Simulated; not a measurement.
# Infrared spectrum of MgS from first principles

Niningerite (MgS, space group Fm3̄m, No. 225); a = 5.112 Å. The modes were computed with LDA by linear response (a plane-wave cutoff of 1143 eV and 8 × 8 × 8 k-points). Each line is drawn with a width of 8 cm⁻¹, chosen for the plot; the lines are those of transverse modes, and the longitudinal ones of polar modes lie higher.

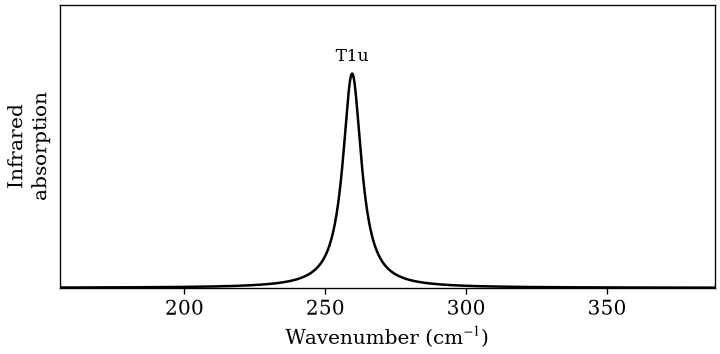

With two atoms in the primitive cell there are 3 optical modes. The two transverse ones lie at 259.5 cm⁻¹; the longitudinal one is lifted by its electric field. The crystal has a centre of inversion, so no mode shows in both spectra. The vibrations raise the dielectric constant from 5.60 (electrons alone) to 13.91. By the Lyddane–Sachs–Teller relation the longitudinal partner of the single infrared mode then lies at 409 cm⁻¹.

The run (DFPT phonons and Raman tensors, LDA, MgS, 2 atoms, k-mesh 8×8×8, cutoff 1142.9 eV) took 1.9 min on 2 threads of Arm Neoverse V2, shared host.
